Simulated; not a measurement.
# ZrS₂: a line through an energy map

One line of a two-coordinate grid on ZrS₂ (P-3m1, No. 164; 3 atoms in the cell): normal strain along z is varied, at engineering shear strain xy = −4.7 %.

Program: an electronic-structure code. Level of theory: DFT LDA, scalar-relativistic, plane waves, PAW. These are calculated values, not measurements.

## Step 1: The structure to begin with

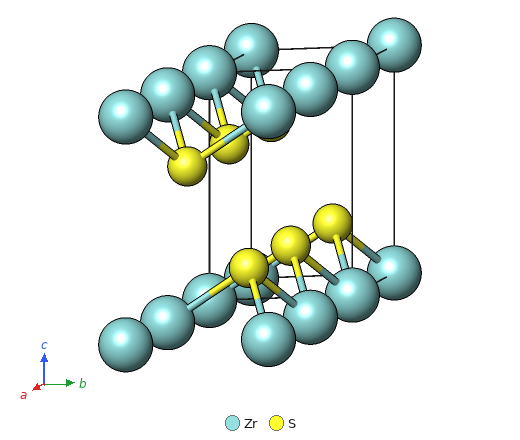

Start, viewed slightly off an axis; zirconium light teal, sulfur yellow. 3×1×1 cells are drawn. Atoms on the faces are drawn again on the opposite ones.

Coordinates:

```xyz
3
Lattice="3.5958 0.0000 0.0000 -1.7979 3.1140 0.0000 0.0000 0.0000 5.6491" Properties=species:S:1:pos:R:3 pbc="T T T"
Zr    0.0000    0.0000    0.0000
S     0.0000    2.0760    1.4519
S     1.7979    1.0380    4.1972
```

This cell was relaxed beforehand with the same method: volume 21.08 Å³/atom, gap on the mesh 0.46 eV.

## Step 2: Plan of the line

The energy is mapped over two homogeneous strains (x along [1 0 0], y along [1 2 0], z along [0 0 1] of the conventional cell).

The axes are (1) engineering shear strain xy: 7 values from −14.0 %; (2) normal strain along z: 7 values from −11.0 %.

Nothing else is relaxed (fractional coordinates fixed). Energies count from the relaxed crystal. Points are written as (first, second).

## Step 3: Grid point (−4.7 %, −11.0 %)

Contents of input.yaml:

```yaml
crystal:
  lattice:
    - [3.5957764694, -0.0839613806, 0.0]
    - [-1.8706009232, 3.1560144591, 0.0]
    - [0.0, 0.0, 5.0276882048]
  atoms:
    - { symbol: Zr, position: [0.0, 0.0, 0.0] }
    - { symbol: S, position: [0.3333333333, 0.6666666667, 0.2570116239] }
    - { symbol: S, position: [0.6666666667, 0.3333333333, 0.7429883761] }
basis:
  ecutwfc: 420
kpoints:
  mp_grid: { grid: [12, 12, 6] }
hamiltonian:
  xc: lda
  pseudopotentials: { kind: paw, paw: { folder: soft_1 } }
scf:
  occupations: { method: gaussian, width: 0.05 }
output:
  forces: true
  stress: true
  eigenvalues: true
```

Run with:

```console
> dft run input.yaml --threads 1 --pin off --max-ram 2048MiB --backend cpu --events-out ev --progress --plain --runs-dir out
```

What it wrote, cut to the lines that bear on the results:

```text
Warning: <dir> the record states the generating functional pbe (its physics header spells it `PBE`), which answers neither for hamiltonian.xc's functional nor for the lda family's — results may be inconsistent (PPs are generated against a specific XC)
[...]
Warning: RAYON_NUM_THREADS=1 ignored (pool sized by the plan → 1); use --threads N
[...]
Pseudopotentials: kind: paw
Pseudopotential: Zr, paw, valence charge 12, recommended cutoff 420 eV (normal), <dir>
Pseudopotential: S, paw, valence charge 6, recommended cutoff 420 eV (normal), <dir>
Functional definition: SPW92
[...]
Crystal: 3 atoms, lattice volume = 56.266 Å³
Basis set: ecut = 420 eV, 1085 PW (Γ)
Bands: 16, of which v1, the nominal top of the filled ones, is band 12 counted from 1 (11 counted from 0)
Symmetry: 2 space group operations
Space group: P-1 (ITA 2), of the structure as read, at distance tolerance 3.8e-5 Å
k-points: 436 of 864
[...]
SCF iter   1: F=—  HF=-5822.264982 eV  |F-HF|=—  |Δ(HF+E_count)|=         —  Δρ=5.72e-2  dr2=5.45e0  ethr=3.10e-3  ⟨swp⟩=6.3  Hψ=43979  notcnv=0
[...]
SCF iter   8: F=-5820.861620 eV  HF=-5820.861620 eV  |F-HF|=7.37e-9  |Δ(HF+E_count)|=   9.80e-8  Δρ=4.47e-6  dr2=1.05e-8  ethr=4.17e-10  ⟨swp⟩=8.1  Hψ=37982  notcnv=0
[...]
SCF converged after 8 iterations
Free energy (F): -5820.861620 eV
[...]
E sigma→0 (E₀):  -5820.861620 eV
Entropy (-TS):   -0.000000 eV (-0.000 meV/atom)
Fermi energy:    10.438528 eV
[...]
--- Forces (eV/Å), atoms counted from 1 ---
  atom   1  Zr     0.00000000     0.00000000     0.00000000
  atom   2  S     -0.36658178    -0.02126786     1.68645001
  atom   3  S      0.36658178     0.02126786    -1.68645001
[...]
--- Stress (GPa, compression-positive) ---
       12.136274       4.000589      -2.962359
        4.000589      12.019568      -0.195007
       -2.962360      -0.195007      19.560663
  P = ⅓ Tr σ = 14.5722 GPa (145.722 kbar)
--- Band table (eV; the first three rows and the last of 436) ---
  k-point 0: bands = ["-38.8450", "-17.1053", "-16.9248", "-16.9049", "-4.0203", "-1.3569", "4.1639", "5.7300", "5.9744", "9.3369", "9.5942", "10.2913", "10.8205", "11.1344", "12.4650", "14.7002"]
[...]
```

Wall time 42 s (1 thread of Arm Neoverse N1, shared host); peak memory 0.55 GiB.

On the map this point reads 144 meV/atom.

## Step 4: Point (−4.7 %, −7.3 %)

Edit input.yaml of step 3 so:

```diff
@@ -4,3 +4,3 @@
     - [-1.8706009232, 3.1560144591, 0.0]
-    - [0.0, 0.0, 5.0276882048]
+    - [0.0, 0.0, 5.2350097297]
   atoms:
@@ -22 +22,5 @@
   eigenvalues: true
+  write_density: true
+  write_potential: true
+  elf: true
+  volumetric_format: npy
```

Run with:

```console
> dft run input.yaml --threads 1 --pin off --max-ram 2048MiB --backend cpu --events-out ev --progress --plain --runs-dir out
```

What it wrote, cut to the lines that bear on the results:

```text
[...]
SCF converged after 8 iterations
Free energy (F): -5821.091562 eV
[...]
E sigma→0 (E₀):  -5821.091562 eV
Fermi energy:    9.670331 eV
[...]
--- Forces (eV/Å), atoms counted from 1 ---
  atom   1  Zr     0.00000000     0.00000000     0.00000000
  atom   2  S     -0.30197072    -0.01864994     1.15108981
  atom   3  S      0.30197072     0.01864994    -1.15108981
[...]
--- Stress (GPa, compression-positive) ---
        7.252420       3.709195      -2.394643
        3.709195       7.208719      -0.166590
       -2.394644      -0.166591      12.335187
  P = ⅓ Tr σ = 8.9321 GPa (89.321 kbar)
--- Band table (eV; the first three rows and the last of 436) ---
  k-point 0: bands = ["-39.5480", "-17.7797", "-17.5979", "-17.5763", "-4.4149", "-2.0830", "3.7311", "5.4029", "5.6532", "8.7367", "8.9889", "9.5040", "10.2360", "10.5519", "11.6154", "13.9738"]
[...]
```

It took 56 s on 1 thread of Arm Neoverse N1, shared host; peak memory 0.55 GiB.

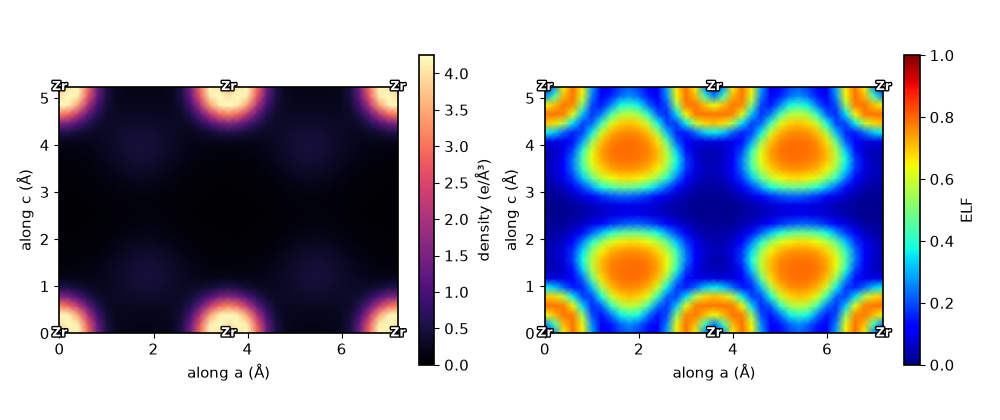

Density (left) and ELF (right) in a lattice plane of the grid's cell (edges 3.60 and 5.24 Å, at 0.000 of the third edge), which holds Zr. Only atoms in the plane are labelled. Both are smooth fields of the valence electrons: close to the nuclei they are not physical.

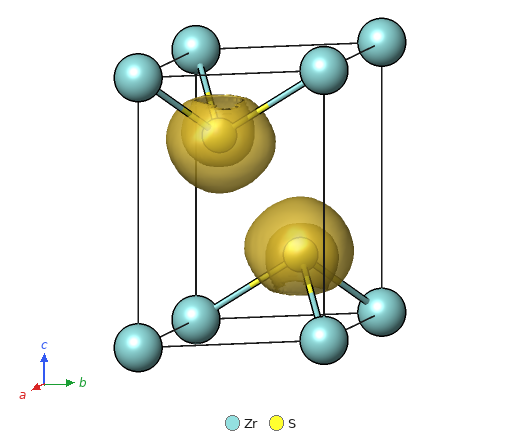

Surface of ELF = 0.82, drawn in one cell.

Outside the cores ELF peaks at 0.90 in the shell around S, 0.8 Å from S; 0.88 beside S, off the lines to its neighbours, 0.9 Å from S.

That is 68 meV/atom from the zero.

## Step 5: Grid point (−4.7 %, −3.7 %)

Edit input.yaml of step 4 so:

```diff
@@ -4,3 +4,3 @@
     - [-1.8706009232, 3.1560144591, 0.0]
-    - [0.0, 0.0, 5.2350097297]
+    - [0.0, 0.0, 5.4417663457]
   atoms:
@@ -22,5 +22 @@
   eigenvalues: true
-  write_density: true
-  write_potential: true
-  elf: true
-  volumetric_format: npy
```

Run with:

```console
> dft run input.yaml --threads 1 --pin off --max-ram 2048MiB --backend cpu --events-out ev --progress --plain --runs-dir out
```

What it wrote, cut to the lines that bear on the results:

```text
Warning: <dir> the record states the generating functional pbe (its physics header spells it `PBE`), which answers neither for hamiltonian.xc's functional nor for the lda family's — results may be inconsistent (PPs are generated against a specific XC)
[...]
Warning: RAYON_NUM_THREADS=1 ignored (pool sized by the plan → 1); use --threads N
[...]
[... 4 set-up lines as earlier in the session ...]
[...]
Crystal: 3 atoms, lattice volume = 60.900 Å³
Basis set: ecut = 420 eV, 1163 PW (Γ)
Bands: 16, of which v1, the nominal top of the filled ones, is band 12 counted from 1 (11 counted from 0)
[... 1 set-up line as earlier in the session ...]
Space group: P-1 (ITA 2), of the structure as read, at distance tolerance 3.9e-5 Å
k-points: 436 of 864
[...]
SCF iter   1: F=—  HF=-5822.685532 eV  |F-HF|=—  |Δ(HF+E_count)|=         —  Δρ=5.53e-2  dr2=6.33e0  ethr=3.10e-3  ⟨swp⟩=6.1  Hψ=43507  notcnv=0
[...]
SCF iter   8: F=-5821.222429 eV  HF=-5821.222429 eV  |F-HF|=1.14e-8  |Δ(HF+E_count)|=   1.64e-7  Δρ=6.96e-6  dr2=3.98e-8  ethr=4.17e-10  ⟨swp⟩=7.9  Hψ=37900  notcnv=0
[...]
SCF converged after 8 iterations
Free energy (F): -5821.222429 eV
[...]
E sigma→0 (E₀):  -5821.222429 eV
Fermi energy:    8.944787 eV
[...]
--- Forces (eV/Å), atoms counted from 1 ---
  atom   1  Zr     0.00000000     0.00000000     0.00000000
  atom   2  S     -0.24215346    -0.01624300     0.59031818
  atom   3  S      0.24215346     0.01624300    -0.59031818
[...]
--- Stress (GPa, compression-positive) ---
        3.327594       3.426846      -1.892327
        3.426846       3.344079      -0.141776
       -1.892327      -0.141776       5.909536
  P = ⅓ Tr σ = 4.1937 GPa (41.937 kbar)
--- Band table (eV; the first three rows and the last of 436) ---
  k-point 0: bands = ["-40.2029", "-18.4045", "-18.2264", "-18.2038", "-4.7821", "-2.7392", "3.3371", "5.1104", "5.3670", "8.1986", "8.4467", "8.7675", "9.7006", "10.0162", "10.8137", "13.2637"]
[...]
```

It took 42 s on 1 thread of Arm Neoverse N1, shared host; peak memory 0.57 GiB.

That is 24 meV/atom from the zero.

## Step 6: Grid point (−4.7 %, 0.0 %)

Edit input.yaml of step 5 so:

```diff
@@ -4,3 +4,3 @@
     - [-1.8706009232, 3.1560144591, 0.0]
-    - [0.0, 0.0, 5.4417663457]
+    - [0.0, 0.0, 5.6490878706]
   atoms:
@@ -22 +22,5 @@
   eigenvalues: true
+  write_density: true
+  write_potential: true
+  elf: true
+  volumetric_format: npy
```

Run with:

```console
> dft run input.yaml --threads 1 --pin off --max-ram 2048MiB --backend cpu --events-out ev --progress --plain --runs-dir out
```

What it wrote, cut to the lines that bear on the results:

```text
[...]
SCF converged after 8 iterations
Free energy (F): -5821.265517 eV
[...]
E sigma→0 (E₀):  -5821.265517 eV
Fermi energy:    8.273485 eV
[...]
--- Forces (eV/Å), atoms counted from 1 ---
  atom   1  Zr     0.00000000     0.00000000     0.00000000
  atom   2  S     -0.18710010    -0.01402346     0.01840552
  atom   3  S      0.18710010     0.01402346    -0.01840552
[...]
--- Stress (GPa, compression-positive) ---
        0.178102       3.158014      -1.445126
        3.158014       0.244295      -0.119911
       -1.445126      -0.119911       0.147559
  P = ⅓ Tr σ = 0.1900 GPa (1.900 kbar)
--- Band table (eV; the first three rows and the last of 436) ---
  k-point 0: bands = ["-40.8182", "-18.9886", "-18.8186", "-18.7952", "-5.1258", "-3.3361", "2.9729", "4.8473", "5.1105", "7.7126", "7.9572", "8.0748", "9.2036", "9.5171", "10.0590", "12.5813"]
[...]
```

Wall time 58 s (1 thread of Arm Neoverse N1, shared host); peak memory 0.57 GiB.

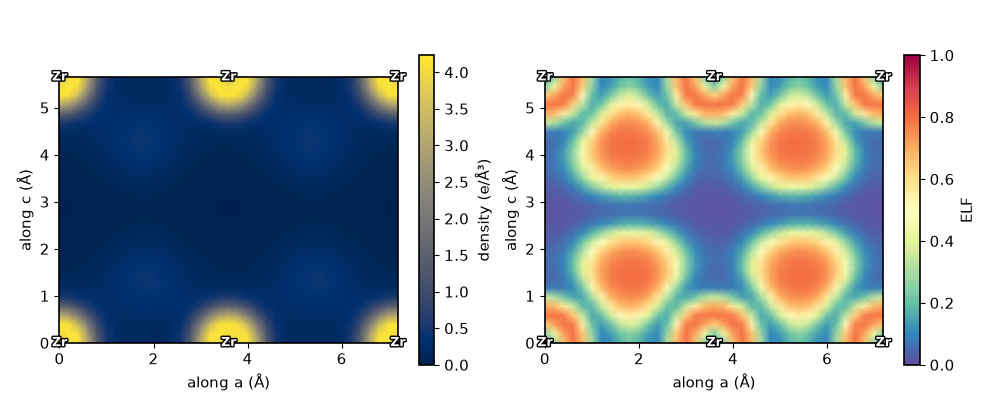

Density (left) and ELF (right) in a lattice plane of the grid's cell (edges 3.60 and 5.65 Å, at 0.000 of the third edge), which holds Zr. Only atoms in the plane are labelled. Both are smooth fields of the valence electrons: close to the nuclei they are not physical.

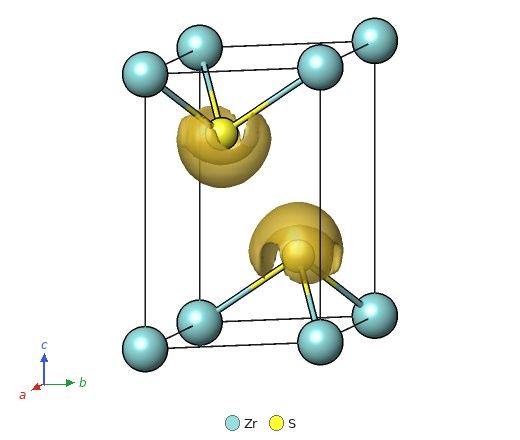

Surface of ELF = 0.85, drawn in one cell.

The highest ELF values outside the cores: 0.91 beside S, off the lines to its neighbours, 0.9 Å from S.

That is 10 meV/atom from the zero.

## Step 7: Point (−4.7 %, 3.7 %)

Edit input.yaml of step 6 so:

```diff
@@ -4,3 +4,3 @@
     - [-1.8706009232, 3.1560144591, 0.0]
-    - [0.0, 0.0, 5.6490878706]
+    - [0.0, 0.0, 5.8564093955]
   atoms:
@@ -22,5 +22 @@
   eigenvalues: true
-  write_density: true
-  write_potential: true
-  elf: true
-  volumetric_format: npy
```

Run with:

```console
> dft run input.yaml --threads 1 --pin off --max-ram 2048MiB --backend cpu --events-out ev --progress --plain --runs-dir out
```

What it wrote, cut to the lines that bear on the results:

```text
Warning: <dir> the record states the generating functional pbe (its physics header spells it `PBE`), which answers neither for hamiltonian.xc's functional nor for the lda family's — results may be inconsistent (PPs are generated against a specific XC)
[...]
Warning: RAYON_NUM_THREADS=1 ignored (pool sized by the plan → 1); use --threads N
[...]
[... 4 set-up lines as earlier in the session ...]
[...]
Crystal: 3 atoms, lattice volume = 65.541 Å³
Basis set: ecut = 420 eV, 1279 PW (Γ)
Bands: 16, of which v1, the nominal top of the filled ones, is band 12 counted from 1 (11 counted from 0)
[... 1 set-up line as earlier in the session ...]
Space group: P-1 (ITA 2), of the structure as read, at distance tolerance 4.0e-5 Å
k-points: 436 of 864
[...]
SCF iter   1: F=—  HF=-5822.795062 eV  |F-HF|=—  |Δ(HF+E_count)|=         —  Δρ=5.52e-2  dr2=7.70e0  ethr=3.10e-3  ⟨swp⟩=6.2  Hψ=43155  notcnv=0
[...]
SCF iter   8: F=-5821.229544 eV  HF=-5821.229544 eV  |F-HF|=7.49e-10  |Δ(HF+E_count)|=   1.45e-7  Δρ=4.63e-6  dr2=2.13e-8  ethr=4.17e-10  ⟨swp⟩=7.5  Hψ=36074  notcnv=0
[...]
SCF converged after 8 iterations
Free energy (F): -5821.229544 eV
[...]
E sigma→0 (E₀):  -5821.229544 eV
Fermi energy:    7.696068 eV
[...]
--- Forces (eV/Å), atoms counted from 1 ---
  atom   1  Zr     0.00000000     0.00000000     0.00000000
  atom   2  S     -0.13719589    -0.01199062    -0.54908449
  atom   3  S      0.13719589     0.01199062     0.54908449
[...]
--- Stress (GPa, compression-positive) ---
       -2.314046       2.906448      -1.049217
        2.906448      -2.207279      -0.100681
       -1.049217      -0.100681      -5.023780
  P = ⅓ Tr σ = -3.1817 GPa (-31.817 kbar)
--- Band table (eV; the first three rows and the last of 436) ---
  k-point 0: bands = ["-41.3955", "-19.5341", "-19.3761", "-19.3522", "-5.4473", "-3.8788", "2.6341", "4.6105", "4.8805", "7.2738", "7.4241", "7.5161", "8.7400", "9.0481", "9.3574", "11.9280"]
[...]
```

Wall time 46 s (1 thread of Arm Neoverse N1, shared host); peak memory 0.59 GiB.

On the map this point reads 22 meV/atom.

## Step 8: Point (−4.7 %, 7.3 %)

Edit input.yaml of step 7 so:

```diff
@@ -4,3 +4,3 @@
     - [-1.8706009232, 3.1560144591, 0.0]
-    - [0.0, 0.0, 5.8564093955]
+    - [0.0, 0.0, 6.0631660115]
   atoms:
```

Run with:

```console
> dft run input.yaml --threads 1 --pin off --max-ram 2048MiB --backend cpu --events-out ev --progress --plain --runs-dir out
```

What it wrote, cut to the lines that bear on the results:

```text
[...]
SCF converged after 9 iterations
Free energy (F): -5821.122871 eV
[...]
E sigma→0 (E₀):  -5821.122871 eV
Entropy (-TS):   -0.000001 eV (-0.000 meV/atom)
Fermi energy:    7.223640 eV
[...]
--- Forces (eV/Å), atoms counted from 1 ---
  atom   1  Zr     0.00000000     0.00000000     0.00000000
  atom   2  S     -0.09257814    -0.01013046    -1.09948650
  atom   3  S      0.09257814     0.01013046     1.09948650
[...]
--- Stress (GPa, compression-positive) ---
       -4.250426       2.672934      -0.701496
        2.672934      -4.111181      -0.083733
       -0.701496      -0.083733      -9.668350
  P = ⅓ Tr σ = -6.0100 GPa (-60.100 kbar)
--- Band table (eV; the first three rows and the last of 436) ---
  k-point 0: bands = ["-41.9369", "-20.0437", "-19.9005", "-19.8763", "-5.7476", "-4.3718", "2.3171", "4.3972", "4.6740", "6.8156", "6.8776", "7.1172", "8.3035", "8.5885", "8.7281", "11.3054"]
[...]
```

Run time: 53 s. Hardware: 1 thread of Arm Neoverse N1, shared host; peak memory 0.6 GiB.

That is 57 meV/atom from the zero.

## Step 9: The run at (−4.7 %, 11.0 %)

Edit input.yaml of step 8 so:

```diff
@@ -4,3 +4,3 @@
     - [-1.8706009232, 3.1560144591, 0.0]
-    - [0.0, 0.0, 6.0631660115]
+    - [0.0, 0.0, 6.2704875364]
   atoms:
```

Run with:

```console
> dft run input.yaml --threads 1 --pin off --max-ram 2048MiB --backend cpu --events-out ev --progress --plain --runs-dir out
```

What it wrote, cut to the lines that bear on the results:

```text
Warning: <dir> the record states the generating functional pbe (its physics header spells it `PBE`), which answers neither for hamiltonian.xc's functional nor for the lda family's — results may be inconsistent (PPs are generated against a specific XC)
[...]
Warning: RAYON_NUM_THREADS=1 ignored (pool sized by the plan → 1); use --threads N
[...]
[... 4 set-up lines as earlier in the session ...]
[...]
Crystal: 3 atoms, lattice volume = 70.175 Å³
Basis set: ecut = 420 eV, 1349 PW (Γ)
Bands: 16, of which v1, the nominal top of the filled ones, is band 12 counted from 1 (11 counted from 0)
[... 1 set-up line as earlier in the session ...]
Space group: P-1 (ITA 2), of the structure as read, at distance tolerance 4.1e-5 Å
k-points: 436 of 864
[...]
SCF iter   1: F=—  HF=-5822.682787 eV  |F-HF|=—  |Δ(HF+E_count)|=         —  Δρ=5.72e-2  dr2=9.93e0  ethr=3.10e-3  ⟨swp⟩=6.2  Hψ=42867  notcnv=0
[...]
SCF iter   9: F=-5820.951951 eV  HF=-5820.951951 eV  |F-HF|=4.38e-10  |Δ(HF+E_count)|=   4.38e-8  Δρ=2.88e-6  dr2=8.07e-9  ethr=4.17e-10  ⟨swp⟩=6.6  Hψ=33371  notcnv=0
[...]
SCF converged after 9 iterations
Free energy (F): -5820.951951 eV
[...]
E sigma→0 (E₀):  -5820.951925 eV
Entropy (-TS):   -0.000052 eV (-0.017 meV/atom)
Fermi energy:    6.791496 eV
[...]
--- Forces (eV/Å), atoms counted from 1 ---
  atom   1  Zr     0.00000000     0.00000000     0.00000000
  atom   2  S     -0.05328894    -0.00826914    -1.62630450
  atom   3  S      0.05328894     0.00826914     1.62630450
[...]
--- Stress (GPa, compression-positive) ---
       -5.733167       2.451136      -0.399095
        2.451136      -5.571267      -0.067549
       -0.399095      -0.067549     -13.861340
  P = ⅓ Tr σ = -8.3886 GPa (-83.886 kbar)
--- Band table (eV; the first three rows and the last of 436) ---
  k-point 0: bands = ["-42.4477", "-20.5232", "-20.3970", "-20.3726", "-6.0300", "-4.8234", "2.0164", "4.2032", "4.4869", "6.2431", "6.5163", "6.7537", "7.8766", "8.0635", "8.2441", "10.7102"]
[...]
```

It took 51 s on 1 thread of Arm Neoverse N1, shared host; peak memory 0.61 GiB.

That is 114 meV/atom from the zero.

## Step 10: Results

| normal strain along z (%) | step | energy (meV/atom) | slope (meV/atom per %) | pressure (GPa) | band gap on the k-mesh (eV) | largest force on an atom (eV/Å) |
| --- | --- | --- | --- | --- | --- | --- |
| −11.0 | 3 | 144 | −25.7 | 14.6 | 0.29 | 1.73 |
| −7.3 | 4 | 68 | −16.2 | 8.9 | 0.33 | 1.19 |
| −3.7 | 5 | 24 | −7.8 | 4.2 | 0.35 | 0.64 |
| 0.0 | 6 | 10 | −0.2 | 0.2 | 0.40 | 0.19 |
| 3.7 | 7 | 22 | 6.6 | −3.2 | 0.36 | 0.57 |
| 7.3 | 8 | 57 | 12.7 | −6.0 | 0.21 | 1.10 |
| 11.0 | 9 | 114 | 18.2 | −8.4 | 0.07 | 1.63 |

Energies count from the relaxed crystal. Slopes come from the forces (and the stress, where the cell changes), not from differences of energies.

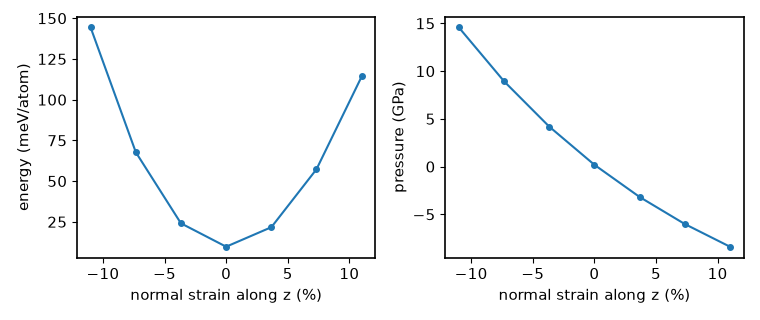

Energy and pressure along the line.

The lowest point of the line is at 0.0 %, 10 meV/atom from the zero. A fit to energies and slopes at the lowest point and its two neighbours puts the minimum at 0.09 %, with a curvature of about 1.9 meV/atom per %². Divided by the reference volume, that is a stiffness of about 150 GPa for this pattern of strain, with the ions clamped. The highest point computed, at −11.0 %, lies 135 meV/atom above the lowest. This is one cut through a surface in two coordinates; the map's lowest point lies off it. The gap on the mesh closes on part of the grid.

These are semilocal Kohn-Sham gaps, which aren't the measured quantity. Such gaps usually fall short of the measured ones.
